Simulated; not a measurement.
# Sn_Ga in GaP: formation energy and charge states

Sn on a Ga site (Sn_Ga) in GaP (F4̄3m), in a supercell of 54 atoms, by HSE06, at geometries from r²SCAN. Formation energies are given with chemical potentials of the pure elements. For Ga that is the Ga-rich limit. Other conditions shift all charge states alike, by an amount that depends on the compounds of Sn too. Each straight piece belongs to one charge state, whose charge is the slope; dots mark the transition levels.

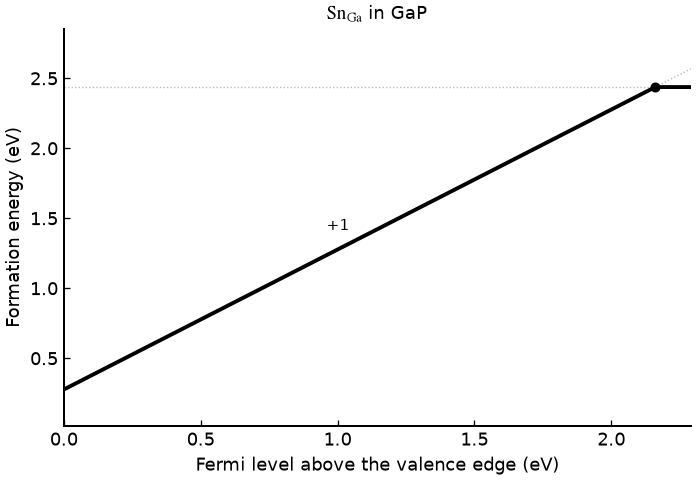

From the valence edge to the conduction edge the lowest charge state goes +1 → 0. The transition level is ε(+1/0) = 2.16 eV above the valence edge. ε(+1/0) lies so close to a band edge that a cell of 54 atoms can't tell it from a shallow level.

Charge states from +1 to −1 were run. In charge state −1 carriers would sit in a band of the host, so it is left out. The corrections for finite cell size reach 0.29 eV. The gap is 2.29 eV in HSE06. Sn is taken from the pure element. If one of its compounds is more stable under these conditions, the defect costs more, by the same amount in every charge state.

Values given without a source come from calculations.

Measured cost of this study's runs, whether or not they are used above, on shared hosts:

| run | level | formula | atoms | charge | k-mesh | cutoff | hardware | wall time |
| --- | --- | --- | --- | --- | --- | --- | --- | --- |
| SCF | HSE06 | Ga26SnP27 | 54 | -1 | 2×2×2 | 420 eV | 1 × NVIDIA GB200 (shared by up to 2 runs) with 32 threads of Arm Neoverse V2 | 27 s |
| SCF and fields at the nuclei | HSE06, spin-polarised | Ga26SnP27 | 54 | 0 | 2×2×2 | 420 eV | 1 × NVIDIA GB200 (shared by up to 2 runs) with 32 threads of Arm Neoverse V2 | 47 s |
| SCF | HSE06 | Ga26SnP27 | 54 | +1 | 2×2×2 | 420 eV | 1 × NVIDIA GB200 (shared by up to 2 runs) with 32 threads of Arm Neoverse V2 | 24 s |
| SCF | HSE06 | GaP | 54 | 0 | 2×2×2 | 420 eV | 1 × NVIDIA GB200 (shared by up to 2 runs) with 32 threads of Arm Neoverse V2 | 14 s |
| SCF | HSE06 | GaP | 2 | 0 | 6×6×6 | 420 eV | 1 × NVIDIA GB200 (shared by up to 2 runs) with 32 threads of Arm Neoverse V2 | 4.7 s |
| place-levels (post-processing) | HSE06 | Ga26SnP27 | 54 | 0 | – | – | 32 threads of Arm Neoverse V2 | 0.21 s |

Each time is that of one step. Some steps read the files of earlier runs, which need not all be listed here.
